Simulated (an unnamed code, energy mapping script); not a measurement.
# LuNiN2: exchange couplings from total energies

Wanted: the magnetic order of LuNiN2, its couplings and an estimate of its ordering temperature, by PBE+U (1.5 eV).

Main program and level: unnamed code; PBE with U = 1.5 eV on Ni d, ortho-atomic projectors; plane waves, U on orthogonalised atomic orbitals unless named otherwise, collinear spin, no spin–orbit coupling.

**1. The starting structure**

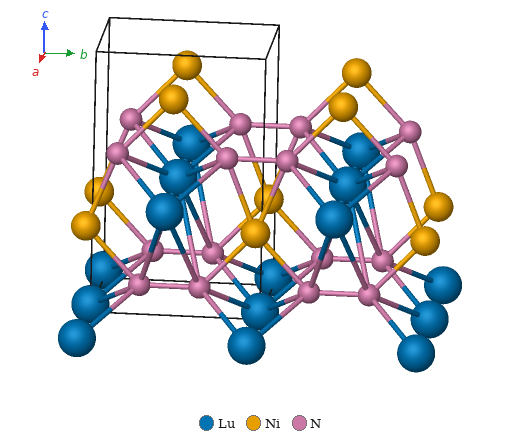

Start, viewed slightly off an axis; lutetium blue, nickel orange, nitrogen pink. 2×2×1 cells are drawn. This picture shows the conventional cell, with its axes. Some periodic images of atoms are drawn too.

This cell was built for the study (invented: LuFeC2 (Amm2) with N for C, Ni for Fe), not taken from an experiment; the compound need not form in this structure.

The cell was relaxed beforehand in the unnamed code under PBEsol with U = 6 eV on Ni d, ortho-atomic projectors, from parallel moments.

A Hubbard U penalises fractional filling of the shell. It raises the cost of virtual hops to the neighbours, so couplings that rest on such hops usually weaken.

**2. Which atoms carry moments**

One run in the crystal's own cell, under PBE with U = 4.8 eV on Ni d, ortho-atomic projectors, shows which elements keep a moment. Transition or f elements with 0.3 μB or more enter the spin model; moments induced on other atoms do not.

Contents of input.yaml:

```yaml
crystal:
  lattice:
    - [3.414448695, 0.0, 0.0]
    - [0.0, 2.05794305, 3.240937646]
    - [0.0, -2.05794305, 3.240937646]
  atoms:
    - { symbol: Lu, position: [0.0, 0.03003693, 0.03003693] }
    - { symbol: Ni, position: [0.5, 0.396308228, 0.396308228], spin: 2.0 }
    - { symbol: "N", position: [0.5, 0.856445344, 0.502209328] }
    - { symbol: "N", position: [0.5, 0.502209328, 0.856445344] }
magnetization:
  spin_polarized: true
kpoints:
  mp_grid: { grid: [8, 7, 7] }
hamiltonian:
  xc: pbe
  hubbard:
    sites: [{ species: Ni, l: d, u_eff: 4.8 }]
    projectors: ortho-atomic
scf:
  occupations: { method: fermi_dirac, width: 0.05 }
output:
  eigenvalues: true
```

Started as:

```console
dft run input.yaml --threads 4 --pin off --max-ram 8192MiB --backend cpu --events-out ev --progress --plain --runs-dir out
```

Numbers of over 12 decimals in the logs are rounded to 6 here.

The log of the run:

```text
Engine: dft, aarch64-unknown-linux-gnu
Pseudopotentials: kind: paw
Pseudopotential: Lu, paw, valence charge 25, recommended cutoff 420 eV (normal), Lu.paw
Pseudopotential: Ni, paw, valence charge 18, recommended cutoff 420 eV (normal), Ni.paw
Pseudopotential: N, paw, valence charge 5, recommended cutoff 420 eV (normal), N.paw
Functional definition: PBE
  parameter kappa = 0.804
  parameter beta = 0.066725
  exchange = pbe_x(kappa = kappa, mu = beta*pi^2/3)
  correlation = pbe_c(beta = beta)
Crystal: 4 atoms, lattice volume = 45.546 Å³
Basis set: ecut = 420 eV, 887 PW (Γ)
Bands: 33, of which v1, the nominal top of the filled ones, is band 27 counted from 1 (26 counted from 0)
Symmetry: 4 space group operations
Space group: Amm2 (ITA 38), of the structure as read, at distance tolerance 3.6e-5 Å
Magnetic group: BNS 38.187 (UNI 285), of the structure as read, at distance tolerance 3.6e-5 Å
k-points: 80 of 392 (time reversal used)
Non-local potential: Lu, projectors of the file, l = 0: 3, l = 1: 2, l = 2: 2, l = 3: 3
Non-local potential: Ni, projectors of the file, l = 0: 3, l = 1: 2, l = 2: 3, l = 3: 1
Non-local potential: N, projectors of the file, l = 0: 2, l = 1: 2, l = 2: 1
PAW form: soft (Blöchl's): semilocal exchange-correlation on the pseudo side does not see the compensation charge
PAW one-centre angular grid: Lu, 590 points (default); XC on 64 Gauss nodes
PAW one-centre angular grid: Ni, 590 points (default); XC on 64 Gauss nodes
PAW one-centre angular grid: N, 110 points (default); XC on 64 Gauss nodes
Initial density: superposition of atomic densities (chi_scale 0.1, normalization cell, long waves kept (reshape's long-wave potential 0.00 eV rms))
Starting moments: Σ|m| = 2 μB on 1 of 4 sites
Initial wavefunctions: pseudopotential atomic-orbital guess
Functional: x = pbe(κ = 0.804, μ = 0.219515), c = pbe(β = 0.066725)
SCF iter   1: F=—  HF=-21339.445509 eV  |F-HF|=—  |Δ(HF+E_count)|=         —  Δρ=1.46e-1 (↑6.24e-2 ↓1.46e-1)  dr2=9.03e0  dr2_m=3.29e0  M=0.624 μB ∫|m|=0.828 μB  β_m=0.30  ethr=3.10e-3  ⟨swp⟩=5.2  Hψ=24886  notcnv=0
preconditioner: auto → Kerker (q_TF=auto, 2.798 Å⁻¹)  [metal: Δε(μ)=0.005 eV  Ē_g=13.550 eV  σ=0.050 eV  W_gap=0.02  n_scr=20 (ndim 8)  ℏωp=36.1 eV  f_vac=0.000  D(μ)=1.56/eV (n_scr^D=8)]
spin=Collinear: Kerker preconditioning applied to the charge; magnetization (m = ρ↑ − ρ↓) channel mixes plain (no charge-response kernel on spin).
SCF iter   2: F=—  HF=-21338.952855 eV  |F-HF|=—  |Δ(HF+E_count)|=   4.93e-1  Δρ=6.44e-2 (↑6.44e-2 ↓6.36e-2)  dr2=2.19e0  dr2_m=1.21e0  M=0.683 μB ∫|m|=0.938 μB  β_m=0.30  ethr=3.10e-3  ⟨swp⟩=3.4  Hψ=12109  notcnv=0  defer=200
[...]
SCF iter  10: F=—  HF=-21338.969658 eV  |F-HF|=—  |Δ(HF+E_count)|=   1.93e-2  Δρ=2.88e-3 (↑7.11e-4 ↓2.88e-3)  dr2=2.28e-3  dr2_m=8.77e-4  M=0.843 μB ∫|m|=0.907 μB  β_m=1.00  ethr=4.26e-6  ⟨swp⟩=2.5  Hψ=9948  notcnv=0  defer=175
[...]
spin-set hold released at iteration 12 (site moments contracting): the magnetisation degrees of freedom join the quasi-Newton model from the next iteration; the mixer history was flushed
[...]
SCF 1 converged in 21 iterations: F = -21339.012021 eV  dr2 = 3.86e-9
[...]
Symmetry: 1 space group operations
k-points: 197 of 392 (time reversal used)
[...]
spin=Collinear: Kerker preconditioning applied to the charge; magnetization (m = ρ↑ − ρ↓) channel mixes plain (no charge-response kernel on spin).
[...]
SCF 2 converged in 14 iterations: F = -21339.012021 eV  dr2 = 3.30e-8
an SCF from ferromagnetic starting moments (0.00, 2.00, 0.00, 0.00 Bohr magnetons, atom by atom) closed no lower than the state that the run had reached (+0.00 meV in free energy), which stands; the SCF set out from the atoms and, under a Hubbard term, can stand on another filling of the shells than the run's state, so that by this SCF it is not known whether that order lies lower
SCF converged after 21 iterations
Magnetization: 0.8600 μB (26.9300 up, 26.0700 down)
Absolute magnetization: 0.9141 μB (∫|ρ↑−ρ↓|, with the PAW one-centre terms)
Spin contamination: 0.0303 ħ² per cell (⟨S²⟩ above its minimum at these occupations)
Per-site moments (μB) at R_I (Å): [(0.015989, 0.977644), (0.717958, 0.798183), (0.026004, 0.601423), (0.026004, 0.601423)]
Free energy (F): -21339.012021 eV
Harris-Foulkes:  -21339.012021 eV  (|F-HF|=4.22e-10)
Internal energy: -21339.006269 eV  (E = F + TS)
E sigma→0 (E₀):  -21339.009145 eV
Entropy (-TS):   -0.005752 eV (-1.438 meV/atom)
Fermi energy:    17.317319 eV
--- Per-component energies (eV) ---
  E_band       = -182.690777
  E_kinetic    = 967.442471
  E_local      = -10431.914113  (includes V_loc(G=0)·N_el)
  E_nonlocal   = 1310.743137
  E_hartree    = 4364.921437
  E_xc         = -424.450699
  E_vxc        = -522.266557  (∫ρ·V_xc dr)
  E_hubbard    = 1.650658  (on-site DFT+U / exact-exchange correction)
  E_vhub       = -17.831724  (the Hubbard potential's part of the band-sum identity)
  E_paw        = -9262.958575  (= ΣΔE_a)
  E_vpaw       = -218.706505  (= ΣTr[D̂ρ^β])
  E_aug_tail   = 0.000757  (compensation charges beyond the density's cutoff)
  E_ewald      = -7864.441341
  E_smearing   = -0.005752  (= −TS)
  E_closure    = 0.000000  (closes the sum)
  Σ components = -21339.012021   (vs F -21339.012021, Δ=0.00e0)
--- Band table (eV; the first three rows and the last of 160) ---
  k-point 0 ↑: bands = [... 23 lower, 13.1877, 13.3747, 14.5742, 15.8919, 17.0152, 19.6571, 20.4111, 20.8607, ... 2 higher]
  k-point 1 ↑: bands = [... 23 lower, 12.9691, 13.3461, 14.7004, 16.0568, 17.3898, 19.4267, 20.4650, 20.9781, ... 2 higher]
  k-point 2 ↑: bands = [... 23 lower, 13.2054, 13.2703, 14.8900, 16.2892, 18.1917, 19.1354, 20.3129, 21.4652, ... 2 higher]
  k-point 79 ↓: bands = [... 23 lower, 14.4602, 14.8349, 16.0117, 16.6034, 20.1021, 21.5530, 21.8923, 21.9524, ... 2 higher]
Occupation matrices written to <dir>
```

It took 44 s on 4 threads of Arm Neoverse V1, shared host; peak memory 0.87 GiB; 2.8 min of CPU time.

Reading the cycles: dr2 is the Hartree energy of the density residual (eV), the measure of convergence; HF is the Harris–Foulkes estimate of the energy, which meets the free energy F at convergence.

Spin moment in the sphere by atom:

```csv
atom,spin moment in the sphere (μB)
Lu1,0.016
Ni2,0.718
N3,0.026
N4,0.026
```

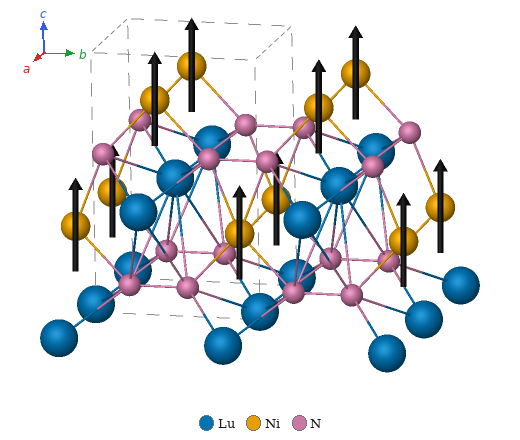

Spin moment in the sphere as arrows, the longest 0.718 μB. Up and down stand for the sign. Arrows give size and sign along the axis of quantisation, drawn up and down the page. 2×2×1 conventional cells are drawn. Some periodic images of atoms are drawn too.

The run ends ferromagnetic; Ni carries the moments.

**3. Seed run in the crystal's own cell**

A corrected shell can settle in several orbital fillings. One parallel run, with an occupation width a fifth wider than the orders use, therefore is to supply the occupation matrices. All orders start from them.

input.yaml, the sections that differ from step 2:

```yaml
kpoints:
  mp_grid: { grid: [9, 9, 9] }
hamiltonian:
  xc: pbe
  hubbard:
    sites: [{ species: Ni, l: d, u_eff: 1.5 }]
    projectors: ortho-atomic
scf:
  occupations: { method: fermi_dirac, width: 0.06 }
# crystal, magnetization, output: as in step 2
```

The log of the run:

```text
[...]
Crystal: 4 atoms, lattice volume = 45.546 Å³
Basis set: ecut = 420 eV, 887 PW (Γ)
Bands: 33, of which v1, the nominal top of the filled ones, is band 27 counted from 1 (26 counted from 0)
Symmetry: 4 space group operations
[...]
k-points: 125 of 729 (time reversal used)
[...]
Starting moments: Σ|m| = 2 μB on 1 of 4 sites
[...]
SCF iter   1: F=—  HF=-21341.291925 eV  |F-HF|=—  |Δ(HF+E_count)|=         —  Δρ=1.37e-1 (↑7.31e-2 ↓1.37e-1)  dr2=7.42e0  dr2_m=3.52e0  M=0.581 μB ∫|m|=0.752 μB  β_m=0.30  ethr=3.10e-3  ⟨swp⟩=5.1  Hψ=38735  notcnv=0
[...]
SCF iter  22: F=-21340.397222 eV  HF=-21340.397222 eV  |F-HF|=7.64e-11  |Δ(HF+E_count)|=   4.40e-9  Δρ=4.85e-7 (↑3.64e-7 ↓4.85e-7)  dr2=1.45e-10  dr2_m=1.60e-11  M=-0.000 μB ∫|m|=0.000 μB  ethr=1.64e-11  ⟨swp⟩=2.2  Hψ=30147  notcnv=0
SCF 1 converged in 22 iterations: F = -21340.397222 eV  dr2 = 1.45e-10
[...]
Symmetry: 1 space group operations
k-points: 365 of 729 (time reversal used)
[...]
WARN: the starting moments were not kept: the SCF closed with an absolute magnetisation of 5.2e-6 μB, where they sum to 2 μB in size (1 site). That is at most 0.1 of that sum. Measured as dr2_m measures the in/out step, that magnetisation stands 7.5e-12 eV from none, at or under the dr2_threshold of 1.0e-7 eV: it is no larger than a step whose dr2_m would equal this threshold. The system may hold no moment; this SCF  [...]
SCF converged after 22 iterations
Magnetization: -0.0000 μB (26.5000 up, 26.5000 down)
Absolute magnetization: 0.0000 μB (∫|ρ↑−ρ↓|, with the PAW one-centre terms)
[...]
Per-site moments (μB) at R_I (Å): [(-3.403643323407409e-7, 0.977644), (7.839058225824541e-7, 0.798183), (3.253311421592574e-7, 0.601423), (3.2533114272137193e-7, 0.601423)]
Free energy (F): -21340.397222 eV
[...]
Internal energy: -21340.384685 eV  (E = F + TS)
E sigma→0 (E₀):  -21340.390954 eV
Entropy (-TS):   -0.012537 eV (-3.134 meV/atom)
Fermi energy:    17.184143 eV
[...]
--- Band table (eV; the first three rows and the last of 250) ---
  k-point 0 ↑: bands = [... 23 lower, 14.3740, 14.4123, 15.8553, 15.9423, 17.4983, 19.8161, 20.4683, 20.9144, ... 2 higher]
  k-point 1 ↑: bands = [... 23 lower, 14.3633, 14.3999, 16.0521, 16.1048, 17.6789, 19.6322, 20.5420, 20.9729, ... 2 higher]
  k-point 2 ↑: bands = [... 23 lower, 14.3533, 14.4762, 16.3004, 16.3987, 18.1213, 19.3488, 20.4769, 21.2970, ... 2 higher]
  k-point 124 ↓: bands = [... 23 lower, 15.1195, 15.3093, 16.1993, 16.6979, 19.1878, 21.4644, 21.7801, 22.1153, ... 2 higher]
Occupation matrices written to <dir>
```

Elapsed: 58 s, on 4 threads; peak memory 1.3 GiB; 3.8 min of CPU time.

This step gave:

- final state: non-magnetic
- electrons in the corrected shells: 8.851 e
- largest moment: 0 μB

**4. Parallel start in cell A (8 atoms)**

The parallel order is the zero of energy for this cell and mesh.

Contents of input.yaml:

```yaml
crystal:
  lattice:
    - [0.0, -2.05794305, -3.240937646]
    - [-3.414448695, 2.05794305, -3.240937646]
    - [3.414448695, 2.05794305, -3.240937646]
  atoms:
    - { symbol: Lu, position: [0.96996307, 0.484981535, 0.484981535] }
    - { symbol: Lu, position: [0.96996307, 0.984981535, 0.984981535] }
    - { symbol: Ni, position: [0.603691772, 0.051845886, 0.551845886], spin: 2.0 }
    - { symbol: Ni, position: [0.603691772, 0.551845886, 0.051845886], spin: 2.0 }
    - { symbol: "N", position: [0.143554656, 0.998895336, 0.498895336] }
    - { symbol: "N", position: [0.143554656, 0.498895336, 0.998895336] }
    - { symbol: "N", position: [0.497790672, 0.821777328, 0.321777328] }
    - { symbol: "N", position: [0.497790672, 0.321777328, 0.821777328] }
magnetization:
  spin_polarized: true
kpoints:
  mp_grid: { grid: [9, 7, 7] }
hamiltonian:
  xc: pbe
  hubbard:
    sites:
      - { species: Ni, l: d, u_eff: 1.5 }
      - { site: 2, l: d, u_eff: 1.5, starting_ns: [{ spin: up, occupation_matrix: ni2_major }, { spin: down, occupation_matrix: ni2_minor }] }
      - { site: 3, l: d, u_eff: 1.5, starting_ns: [{ spin: up, occupation_matrix: ni2_major }, { spin: down, occupation_matrix: ni2_minor }] }
    projectors: ortho-atomic
    occupation_matrices:
      ni2_major:
        matrix:
          - [0.88, 0.0, 0.0, 0.032, 0.0]
          - [0.0, 0.959, 0.0, 0.0, 0.0]
          - [0.0, 0.0, 0.749, 0.0, 0.0]
          - [0.032, 0.0, 0.0, 0.886, 0.0]
          - [0.0, 0.0, 0.0, 0.0, 0.953]
      ni2_minor:
        matrix:
          - [0.88, 0.0, 0.0, 0.032, 0.0]
          - [0.0, 0.959, 0.0, 0.0, 0.0]
          - [0.0, 0.0, 0.749, 0.0, 0.0]
          - [0.032, 0.0, 0.0, 0.886, 0.0]
          - [0.0, 0.0, 0.0, 0.0, 0.953]
scf:
  occupations: { method: fermi_dirac, width: 0.05 }
output:
  eigenvalues: true
  write_density: true
  write_potential: true
  elf: true
  volumetric_format: npy
```

The log of the run:

```text
[...]
Crystal: 8 atoms, lattice volume = 91.093 Å³
Basis set: ecut = 420 eV, 1783 PW (Γ)
Bands: 66, of which v1, the nominal top of the filled ones, is band 53 counted from 1 (52 counted from 0)
Symmetry: 4 space group operations
[...]
k-points: 128 of 441 (time reversal used)
[...]
Starting moments: Σ|m| = 4 μB on 2 of 8 sites
[...]
SCF iter   1: F=—  HF=-42683.166513 eV  |F-HF|=—  |Δ(HF+E_count)|=         —  Δρ=1.49e-1 (↑7.51e-2 ↓1.49e-1)  dr2=1.61e1  dr2_m=8.19e0  M=0.946 μB ∫|m|=1.151 μB  β_m=0.30  ethr=3.10e-3  ⟨swp⟩=5.4  Hψ=72696  notcnv=0  defer=37
[...]
SCF iter  22: F=-42680.787472 eV  HF=-42680.787472 eV  |F-HF|=2.31e-9  |Δ(HF+E_count)|=  9.46e-11  Δρ=1.08e-6 (↑8.21e-7 ↓1.08e-6)  dr2=2.76e-9  dr2_m=4.58e-11  M=-0.000 μB ∫|m|=0.000 μB  ethr=1.88e-11  ⟨swp⟩=2.1  Hψ=53264  notcnv=0
[...]
SCF 1 converged in 22 iterations: F = -42680.787472 eV  dr2 = 2.76e-9
[...]
SCF converged after 22 iterations
Magnetization: -0.0000 μB (53.0000 up, 53.0000 down)
Absolute magnetization: 0.0000 μB (∫|ρ↑−ρ↓|, with the PAW one-centre terms)
[...]
Per-site moments (μB) at R_I (Å): [(-6.916247935365833e-8, 0.977644), (-6.916247935365935e-8, 0.977644), (-9.95902226964874e-6, 0.798183), (-9.959022269648737e-6, 0.798183), (-7.737035030720343e-7, 0.601423), (-7.737035030720345e-7, 0.601423), (-7.96250861499956e-7, 0.601423), (-7.962508614999556e-7, 0.601423)]
Free energy (F): -42680.787472 eV
[...]
Internal energy: -42680.768630 eV  (E = F + TS)
E sigma→0 (E₀):  -42680.778051 eV
Entropy (-TS):   -0.018842 eV (-2.355 meV/atom)
Fermi energy:    17.180663 eV
[...]
--- Specified on-site occupations, and those of the state reported ---
  electrons in the specified blocks: 17.7080 specified, 17.7028 found
  site 3 (l=d) ↑: largest change of an orbital's occupation 0.0008; electrons 4.4270 specified, 4.4257 found; spectral distance 0.0009
[...]
site 2 (l=d) ↓: largest change of an orbital's occupation 0.0008; electrons 4.4270 specified, 4.4257 found; spectral distance 0.0009
[...]
--- Band table (eV; the first three rows and the last of 256) ---
  k-point 0 ↑: bands = [... 49 lower, 15.1901, 15.6287, 15.8542, 15.9428, 17.4601, 17.4984, 18.2625, 19.8165, ... 9 higher]
  k-point 1 ↑: bands = [... 49 lower, 15.0658, 15.6545, 15.9206, 16.0745, 17.3062, 17.6343, 18.5047, 19.6716, ... 9 higher]
  k-point 2 ↑: bands = [... 49 lower, 14.8306, 15.7483, 15.9865, 16.3270, 17.0514, 18.0342, 18.8445, 19.5993, ... 9 higher]
  k-point 127 ↓: bands = [... 49 lower, 15.3419, 16.0546, 16.4925, 16.7090, 16.9080, 18.4924, 18.8439, 19.9187, ... 9 higher]
Occupation matrices written to <dir>
```

Wall time 2.2 min (4 threads); peak memory 1.4 GiB; 8.5 min of CPU time.

No atom keeps a moment above 0.05 μB.

The run ends non-magnetic, not as typed: a moment turned or collapsed in the SCF or in the program's search for a lower state.

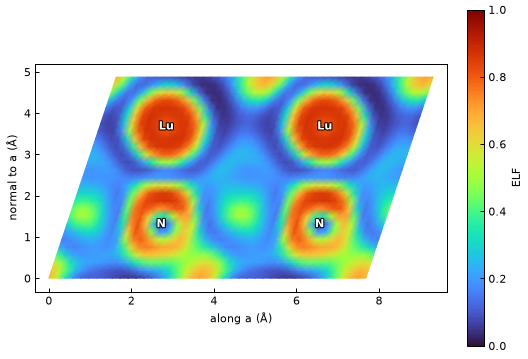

ELF in the ac plane at fractional y = 0.485, with atoms of Lu and N within 0.2 Å of it. It is the smooth field of the valence electrons, not physical close to the nuclei. The map starts off the cell's origin, so that atoms lie inside it.

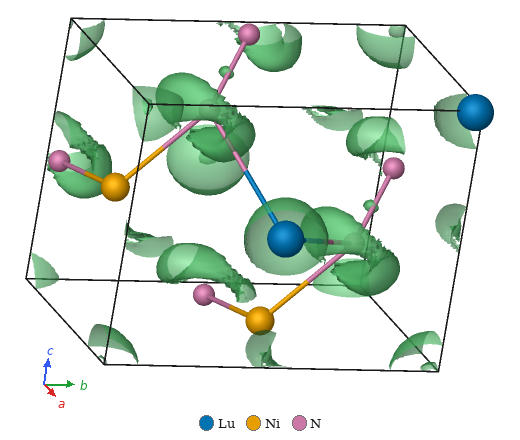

Surface of ELF = 0.82. Bonds to atoms that aren't drawn are left out.

[end of part 1 of 2]

[Logs and program files are shortened in this print: banners, set-up blocks, solver, clock and traceback lines can be left out without a mark of their own.]

[Logs are printed without paths, hosts, clocks, repeated set-up lines and the standing remarks that a program may print on its own settings, such as how far it seeks lower states.]

[Hosts, paths, dates, database ids (printed as entryN), source tags and the programs' standing remarks are cut or masked in the printed files.]

[Where a cell is said to come from a database of computed structures, the database is the Materials Project.]
